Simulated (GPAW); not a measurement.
**Core-hole calculation of the Al K edge in LiAl3 (Pm-3m)**

Aim: the near-edge shape at the Al K edge of LiAl3 (Pm-3m), and what the core hole does to it.

Main program and level: GPAW 26.7.0; X-ray absorption from dipole matrix elements to empty bands, plane-wave PAW LDA.

### 1. The starting structure

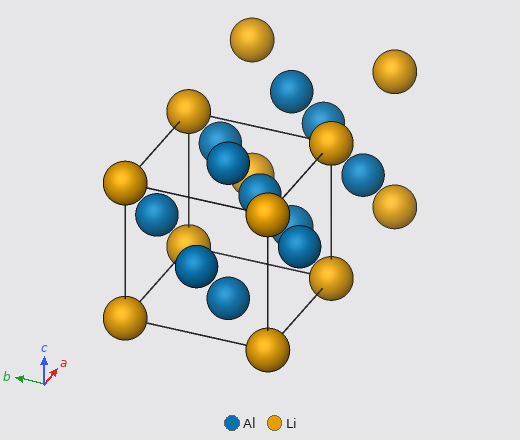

The cell as given, from a free direction (aluminium blue, lithium orange). 2×1×1 cells are drawn. Some periodic images of atoms are drawn too.

Structure file:

```xyz
4
Lattice="3.9958 0.0000 0.0000 0.0000 3.9958 0.0000 0.0000 0.0000 3.9958" Properties=species:S:1:pos:R:3 pbc="T T T"
Al    0.0000    1.9979    1.9979
Al    1.9979    0.0000    1.9979
Al    1.9979    1.9979    0.0000
Li    0.0000    0.0000    0.0000
```

### 2. The field without a hole

A plain self-consistent run shows whether there is a gap, which decides the set-up of the core-hole run.

The input, scf.py:

```python
import numpy as np
from ase import Atoms
from ase.parallel import parprint, paropen
from gpaw import GPAW, PW, FermiDirac, Mixer, MixerDif, setup_paths
from gpaw.test import gen
setup_paths.insert(0, '.')
gen('Al', name='nch1s', xcname='LDA', corehole=(1, 0, 0), write_xml=True)
from gpaw.mpi import world
world.barrier()

atoms = Atoms('Al3Li',
    cell=[[3.995837, 0, 0],
     [0, 3.995837, 0],
     [0, 0, 3.995837]],
    scaled_positions=[[0, 0.5, 0.5],
     [0.5, 0, 0.5],
     [0.5, 0.5, 0],
     [0, 0, 0]],
    pbc=True)
atoms.calc = calc = GPAW(legacy_gpaw=True, mode=PW(500), xc='LDA', setups={0: 'nch1s'},
    kpts={'size': (6, 6, 6), 'gamma': True}, occupations=FermiDirac(0.05),
    charge=0, mixer=Mixer(0.1, 5, 50), maxiter=150,
    convergence={'density': 0.0001}, txt='scf.txt')
energy = atoms.get_potential_energy() + calc.get_reference_energy()
ef = calc.get_fermi_level()
out = dict(energy=energy, fermi=ef, forces=atoms.get_forces().tolist())
parprint(f'all-electron energy {energy:.4f} eV, Fermi level {ef:.4f} eV')
ev = np.array([[calc.get_eigenvalues(k, s) for k in range(len(calc.get_ibz_k_points()))] for s in range(calc.get_number_of_spins())])
out['homo'], out['lumo'], out['counts'] = ev[ev < ef].max(), ev[ev > ef].min(), sorted(set((ev < ef).sum((0, 2)).tolist()))
out['filled'] = (ev[:, 0] < ef).sum(1).tolist()
import json
with paropen('out.json', 'w') as f:
    json.dump(out, f)
```

Launch:

```console
$ OMP_NUM_THREADS=1 mpirun -n 4 gpaw python scf.py
```

Numbers of over 12 decimals in the logs are rounded to 6 here.

Output:

```text
Input parameters:
  convergence: {density: 0.0001}
  kpts: {gamma: True,
         size: (6, 6, 6)}
  maxiter: 150
  mixer: {backend: pulay,
          beta: 0.1,
          method: separate,
          nmaxold: 5,
          weight: 50}
  mode: {ecut: 500.0,
         name: pw}
  occupations: {fixmagmom: False,
                name: fermi-dirac,
                width: 0.05}
  setups: {0: nch1s}

Initialize ...

[... PAW data sets ...]

Reference energy: -19934.872724  # eV

Spin-paired calculation

[... convergence settings ...]
Symmetries present (total): 16
  [... symmetry matrices ...]

216 k-points: 6 x 6 x 6 Monkhorst-Pack grid + [1/12,1/12,1/12]
40 k-points in the irreducible part of the Brillouin zone
       k-points in crystal coordinates                weights
   0:     0.00000000    0.00000000    0.00000000          1/216
   1:     0.00000000    0.16666667    0.00000000          4/216
   2:     0.00000000    0.16666667    0.16666667          4/216
   3:     0.00000000    0.33333333    0.00000000          4/216
   4:     0.00000000    0.33333333    0.16666667          8/216
   5:     0.00000000    0.33333333    0.33333333          4/216
   6:     0.00000000    0.50000000    0.00000000          2/216
   7:     0.00000000    0.50000000    0.16666667          4/216
   8:     0.00000000    0.50000000    0.33333333          4/216
   9:     0.00000000    0.50000000    0.50000000          1/216
          ...
  39:     0.50000000    0.50000000    0.50000000          1/216

Wave functions: Plane wave expansion
  Cutoff energy: 500.000 eV
  Number of coefficients (min, max): 1612, 1647
  Pulay-stress correction: 0.000000 eV/Ang^3 (de/decut=0.000000)
  Using FFTW library
  Wavefunction extrapolation:
    Improved wavefunction reuse through dual PAW basis

Occupation numbers: Fermi-Dirac:
  width: 0.0500  # eV

Eigensolver
   Davidson(niter=2)

Densities:
  Coarse grid: 21*21*21 grid
  Fine grid: 42*42*42 grid
  Total Charge: 0.000000

Density mixing:
  Method: separate
  Backend: pulay
  Linear mixing parameter: 0.1
  old densities: 5
  Width of damping distribution: 1.1
  Damping of long wavelength oscillations: 50

[... Hamiltonian set-up ...]
Number of atoms: 4
Number of atomic orbitals: 16
Number of bands in calculation: 10
Number of valence electrons: 10
Bands to converge: occupied

... initialized

Initializing position-dependent things.

Density initialized from atomic densities
Creating initial wave functions:
  10 bands from LCAO basis set

Positions:
   0 Al     0.000000    1.997918    1.997918    ( 0.0000,  0.0000,  0.0000)
   1 Al     1.997918    0.000000    1.997918    ( 0.0000,  0.0000,  0.0000)
   2 Al     1.997918    1.997918    0.000000    ( 0.0000,  0.0000,  0.0000)
   3 Li     0.000000    0.000000    0.000000    ( 0.0000,  0.0000,  0.0000)

Unit cell:
           periodic     x           y           z      points  spacing
  1. axis:    yes    3.995837    0.000000    0.000000    21     0.1903
  2. axis:    yes    0.000000    3.995837    0.000000    21     0.1903
  3. axis:    yes    0.000000    0.000000    3.995837    21     0.1903

  Lengths:   3.995837   3.995837   3.995837
  Angles:   90.000000  90.000000  90.000000

Effective grid spacing dv^(1/3) = 0.1903

iter:   1   -14.915314
iter:   2   -14.909311   -1.97  -0.94
iter:   3   -14.892114   -2.19  -0.98
iter:   4   -14.877870   -3.54  -1.61
iter:   5   -14.877097   -3.79  -1.68
iter:   6   -14.877546c  -4.53  -2.23
iter:   7   -14.877220c  -5.00  -2.34
iter:   8   -14.877216c  -5.64  -2.89
iter:   9   -14.877211c  -6.97  -3.66
iter:  10   -14.877216c  -7.01  -3.48
iter:  11   -14.877216c  -8.67c -5.24c

Converged after 11 iterations.

Dipole moment: (-0.000000, -0.000000, -0.000000) |e|*Ang

Energy contributions relative to reference atoms: (reference = -19934.872724)

Kinetic:        +17.874357
Potential:      -11.555014
External:        +0.000000
XC:             -21.159827
Entropy (-ST):   -0.029113
Local:           -0.022175
SIC:             +0.000000
--------------------------
Free energy:    -14.891772
Extrapolated:   -14.877216

Showing only first 2 kpts
 Kpt  Band  Eigenvalues  Occupancy
  0     3      3.64762    2.00000
  0     4      4.90063    2.00000
  0     5      4.90063    2.00000
  0     6      6.98031    0.00000

  1     3      3.88047    2.00000
  1     4      5.15163    1.99968
  1     5      6.18830    0.00001
  1     6      8.13274    0.00000

Fermi level: 5.58868

No gap
No difference between direct/indirect transitions

Forces in eV/Ang:
  0 Al    0.00000   -0.00000    0.00000
  1 Al   -0.00000    0.00000    0.00000
  2 Al    0.00000    0.00000    0.00000
  3 Li    0.00000    0.00000    0.00000
Scalar-relativistic atomic LDA calculation for Al (Aluminium, Z=13)
Core hole in 1s state (1s occupation: 2.0)
450 radial gridpoints.
|------------------------------------------------|
|------------------------------------------------|
[... the atom generator's iteration count ...]

Energy contributions:
-------------------------
Kinetic:     +241.907748
XC:           -17.475820
Potential:   -466.184455
-------------------------
Total:       -241.752526

state      eigenvalue         ekin         rmax
-----------------------------------------------
1s^2.0 :   -55.275624    79.068605        0.079
2s^2.0 :    -3.950529    10.716381        0.498
2p^6.0 :    -2.562254     9.904148        0.428
3s^2.0 :    -0.287726     1.129441        2.062
3p^1.0 :    -0.102289     0.654006        2.636
-----------------------------------------------
(units: Bohr and Hartree)

Generating PAW setup
Kinetic energy of the core from tauc = 239.438228
Cutoffs:
rc(s)=2.050
rc(p)=2.050
rc(d)=2.050
rc(vbar)=1.845
rc(comp)=2.050
rc(nct)=2.050

Kinetic energy of the core states: 238.994859
Charge: 0.0
Core electrons: 10.0
Valence electrons: 3.0
Pseudo-core charge: 0.393537
Shape function alpha=2.380
Pseudo-electron charge 3.499916
state    eigenvalue         norm
--------------------------------
3s(2) :    -0.287726     1.053448
*s    :     0.712274
3p(1) :    -0.102289     0.999482
*p    :     0.897711
*d    :     0.000000
--------------------------------

Diagonalizing with gridspacing h=0.050

state   all-electron     PAW
-------------------------------
3s:      -0.287726    -0.287811
3p:      -0.102289    -0.102345
*d:                    0.027274
*f:                    0.064816
-------------------------------
all-electron energy -19949.7499 eV, Fermi level 5.5887 eV
```

Elapsed: 4 s, on 4 MPI ranks of Arm Neoverse V2, shared host; peak memory 0.17 GiB.

The mesh shows no gap, so the system is treated as a metal and the core electron is put at the Fermi level (neutral cell).

### 3. Spectrum without a core hole, Al atom 1

Without a hole the spectrum is the empty density of states of the right symmetry on the absorber, weighted by matrix elements. It needs only the small cell and serves as the baseline. The data set with a hole of occupation 0 only carries the core orbital.

The absorber has 2 Li at 2.83 Å, 7 Al at 2.83 Å, 1 Li at 2.83 Å, 1 Al at 2.83 Å and 1 Li at 2.83 Å (cuboctahedral, site symmetry 4/mmm).

The input, xas.py:

```python
import numpy as np
from ase import Atoms
from ase.parallel import parprint, paropen
from gpaw import GPAW, PW, FermiDirac, Mixer, MixerDif, setup_paths
from gpaw.test import gen
setup_paths.insert(0, '.')
gen('Al', name='nch1s', xcname='LDA', corehole=(1, 0, 0), write_xml=True)
from gpaw.mpi import world
world.barrier()

atoms = Atoms('Al3Li',
    cell=[[3.995837, 0, 0],
     [0, 3.995837, 0],
     [0, 0, 3.995837]],
    scaled_positions=[[0, 0.5, 0.5],
     [0.5, 0, 0.5],
     [0.5, 0.5, 0],
     [0, 0, 0]],
    pbc=True)
atoms.calc = calc = GPAW(legacy_gpaw=True, mode=PW(500), xc='LDA', setups={0: 'nch1s'},
    kpts={'size': (9, 9, 9), 'gamma': True}, occupations=FermiDirac(0.1),
    charge=0, mixer=Mixer(0.1, 5, 50), maxiter=150,
    convergence={'density': 0.0001}, txt='scf.txt')
energy = atoms.get_potential_energy() + calc.get_reference_energy()
ef = calc.get_fermi_level()
out = dict(energy=energy, fermi=ef, forces=atoms.get_forces().tolist())
parprint(f'all-electron energy {energy:.4f} eV, Fermi level {ef:.4f} eV')
ev = np.array([[calc.get_eigenvalues(k, s) for k in range(len(calc.get_ibz_k_points()))] for s in range(calc.get_number_of_spins())])
out['homo'], out['lumo'], out['counts'] = ev[ev < ef].max(), ev[ev > ef].min(), sorted(set((ev < ef).sum((0, 2)).tolist()))
out['filled'] = (ev[:, 0] < ef).sum(1).tolist()

from ase.units import Ha
from gpaw.xas import dipole_matrix_elements
nb = int(calc.get_number_of_electrons() / 2) + 41
top, nb = nb, nb + 8 + nb // 12
nscf = calc.fixed_density(kpts={'size': (8, 8, 8), 'gamma': True}, nbands=nb,
    convergence={'bands': top, 'eigenstates': 1e-5}, maxiter=60, txt='nscf.txt')
cell = atoms.cell.array
ops = [cell.T @ U.T @ np.linalg.inv(cell.T) for U in nscf.wfs.kd.symmetry.op_scc]
E = np.arange(-25, 34, 0.1)
fwhm = np.interp(E, [4, 25], [0.9, 3.5])
Y, X, zero, highest = 0, 0, 1e9, 1e9
for spin in range(nscf.get_number_of_spins()):
    wfs = nscf.wfs
    A = dipole_matrix_elements(wfs.setups[0])
    eps = np.zeros((wfs.kd.nibzkpts, nb))
    d = np.zeros((3, A.shape[1], wfs.kd.nibzkpts, nb), complex)
    for kpt in wfs.kpt_u:
        if kpt.s == spin and 0 in kpt.P_ani:
            eps[kpt.k] = kpt.eps_n * Ha
            d[:, :, kpt.k] = (kpt.weight * wfs.nspins / 2) ** 0.5 * np.inner(A, kpt.P_ani[0])
    world.sum(eps)
    world.sum(d)
    T = np.einsum('amkn,bmkn->abkn', d, d.conj()).real
    T = sum(np.einsum('ai,ijkn,bj->abkn', R, T, R) for R in ops) / len(ops)
    empty = eps > ef
    zero, highest = min(zero, eps[empty].min()), min(highest, eps[:, top - 1].min())
    lines = [(eps, T, empty)] if spin == 0 else lines + [(eps, T, empty)]
for eps, T, empty in lines:
    f = np.einsum('aakn->akn', T).reshape(3, -1)
    x = eps.ravel() - zero
    w = np.interp(x, E, fwhm) / 2.35482
    g = np.exp(-0.5 * ((E[:, None] - x) / w) ** 2) / (w * (2 * np.pi) ** 0.5)
    Y = Y + (f * empty.ravel()) @ g.T
    X = X + (f * ~empty.ravel()) @ g.T
out.update(E=E.round(2).tolist(), xas=Y.tolist(), xes=X.tolist(), zero=zero, valid=highest - zero, nk=len(eps), nb=nb)
for i in range(0, len(E), 10):
    parprint(f'{E[i]:7.2f}', *(f'{v:10.3e}' for v in Y[:, i]))
import json
with paropen('out.json', 'w') as f:
    json.dump(out, f)
```

Launch:

```console
$ OMP_NUM_THREADS=1 mpirun -n 4 gpaw python xas.py
```

Output:

```text
Input parameters:
  convergence: {density: 0.0001}
  kpts: {gamma: True,
         size: (9, 9, 9)}
  maxiter: 150
  mixer: {backend: pulay,
          beta: 0.1,
          method: separate,
          nmaxold: 5,
          weight: 50}
  mode: {ecut: 500.0,
         name: pw}
  occupations: {fixmagmom: False,
                name: fermi-dirac,
                width: 0.1}
  setups: {0: nch1s}

Initialize ...

[...]
*p    :     0.897711
*d    :     0.000000
--------------------------------

Diagonalizing with gridspacing h=0.050

state   all-electron     PAW
-------------------------------
3s:      -0.287726    -0.287811
3p:      -0.102289    -0.102345
*d:                    0.027274
*f:                    0.064816
-------------------------------
all-electron energy -19949.8624 eV, Fermi level 5.5531 eV
[...]
32.00  4.352e-06  5.275e-06  5.275e-06
  33.00  6.067e-06  6.697e-06  6.697e-06
[key lines of the parts left out:]
Converged after 11 iterations.
Dipole moment: (-0.000000, -0.000000, -0.000000) |e|*Ang
Free energy:    -15.009653
Fermi level: 5.55312
```

The job ended after 23 s (4 MPI ranks; peak memory 0.26 GiB; 91 s of CPU time).

The Al K spectrum, Al atom 1, no core hole (energy from the lowest empty level; intensity scaled to a mean of 1 over the first 20 eV):

```tsv
E (eV)	intensity
-2.0	0.00
-0.5	0.10
1.0	0.57
2.5	0.60
4.0	0.65
5.5	0.91
7.0	1.19
8.5	1.16
10.0	1.02
11.5	0.96
13.0	1.21
14.5	1.30
16.0	1.28
17.5	1.15
19.0	0.95
20.5	0.81
22.0	0.75
23.5	0.67
25.0	0.57
26.5	0.51
28.0	0.46
29.5	0.43
```

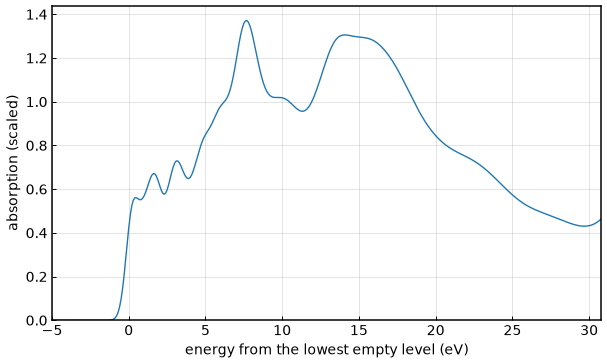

The Al K edge, Al atom 1, no core hole: main maxima at 3.1, 7.7 and 14.1 eV.

Main maxima below 24 eV (height): 1.6 eV (0.67), 3.1 eV (0.73), 7.7 eV (1.37) and 14.1 eV (1.31). A K edge sees empty p states on the absorber.

The same matrix elements for filled bands give the Al K emission of Al atom 1 (ground-state approximation; energy from the lowest empty level, largest value 1):

```tsv
E (eV)	emission
-24.0	0.00
-22.5	0.00
-21.0	0.00
-19.5	0.00
-18.0	0.00
-16.5	0.00
-15.0	0.00
-13.5	0.00
-12.0	0.00
-10.5	0.00
-9.0	0.05
-7.5	0.12
-6.0	0.29
-4.5	0.40
-3.0	0.84
-1.5	0.95
0.0	0.32
1.5	0.00
3.0	0.00
```

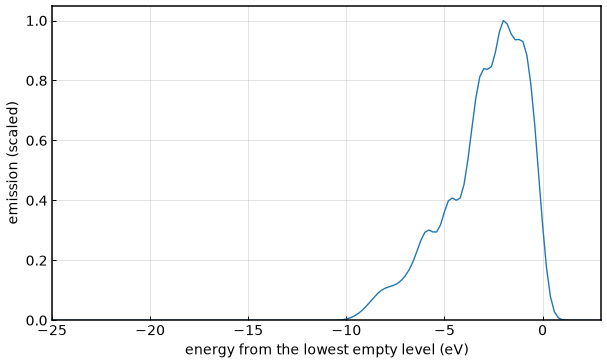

X-ray emission from the filled bands.

Emission maxima: -2.0 eV (1.00).

### 4. Supercell without a hole, the energy reference

The photon energy needs a difference of total energies, so the cell and mesh of the coming hole run are first run without a hole.

Edit scf.py of step 2 so:

```diff
@@ -10,13 +10,25 @@
 
-atoms = Atoms('Al3Li',
-    cell=[[3.995837, 0, 0],
-     [0, 3.995837, 0],
-     [0, 0, 3.995837]],
-    scaled_positions=[[0, 0.5, 0.5],
+atoms = Atoms('Al12Li4',
+    cell=[[3.995837, 3.995837, 3.995837],
+     [-3.995837, 3.995837, -3.995837],
+     [-3.995837, -3.995837, 3.995837]],
+    scaled_positions=[[0.5, 0.25, 0.25],
+     [0.5, 0.75, 0.75],
+     [0, 0.25, 0.75],
+     [0, 0.75, 0.25],
+     [0.25, 0.75, 0],
+     [0.25, 0.25, 0.5],
+     [0.75, 0.75, 0.5],
+     [0.75, 0.25, 0],
+     [0.25, 0, 0.75],
+     [0.25, 0.5, 0.25],
+     [0.75, 0, 0.25],
+     [0.75, 0.5, 0.75],
+     [0, 0, 0],
+     [0, 0.5, 0.5],
      [0.5, 0, 0.5],
-     [0.5, 0.5, 0],
-     [0, 0, 0]],
+     [0.5, 0.5, 0]],
     pbc=True)
 atoms.calc = calc = GPAW(legacy_gpaw=True, mode=PW(500), xc='LDA', setups={0: 'nch1s'},
-    kpts={'size': (6, 6, 6), 'gamma': True}, occupations=FermiDirac(0.05),
+    kpts={'size': (5, 5, 5), 'gamma': True}, occupations=FermiDirac(0.1),
     charge=0, mixer=Mixer(0.1, 5, 50), maxiter=150,
```

Launch:

```console
$ OMP_NUM_THREADS=1 mpirun -n 4 gpaw python scf.py
```

Output:

```text
Input parameters:
  convergence: {density: 0.0001}
  kpts: {gamma: True,
         size: (5, 5, 5)}
  maxiter: 150
  mixer: {backend: pulay,
          beta: 0.1,
          method: separate,
          nmaxold: 5,
          weight: 50}
  mode: {ecut: 500.0,
         name: pw}
  occupations: {fixmagmom: False,
                name: fermi-dirac,
                width: 0.1}
  setups: {0: nch1s}

Initialize ...

[...]
--------------------------------
3s(2) :    -0.287726     1.053448
*s    :     0.712274
3p(1) :    -0.102289     0.999482
*p    :     0.897711
*d    :     0.000000
--------------------------------

Diagonalizing with gridspacing h=0.050

state   all-electron     PAW
-------------------------------
3s:      -0.287726    -0.287811
3p:      -0.102289    -0.102345
*d:                    0.027274
*f:                    0.064816
-------------------------------
all-electron energy -79799.3657 eV, Fermi level 5.6412 eV
[key lines of the parts left out:]
Converged after 12 iterations.
Dipole moment: (-0.000001, 0.000000, 0.000000) |e|*Ang
Free energy:    -59.979661
Fermi level: 5.64124
```

It took 24 s on 4 MPI ranks; peak memory 0.31 GiB.

Reference energy: -79799.366 eV with the cores included.

[end of part 1 of 3]

[Banner, clock and machine lines of the logs are left out without a mark of their own.]

[Logs are printed without paths, hosts, clocks, repeated set-up lines and the standing remarks that a program may print on its own settings, such as how far it seeks lower states.]

[Hosts, paths, dates, database ids (printed as entryN), source tags and the programs' standing remarks are cut or masked in the printed files.]

[Lists of maxima count a maximum above −3 eV only where it reaches 4 % of the highest in the window and stands out from its surroundings by 2 % of it (1.5 % where it reaches 55 %); shoulders and weaker maxima are passed over, and of the rest the first, up to two pre-edge ones and the few strongest are named.]
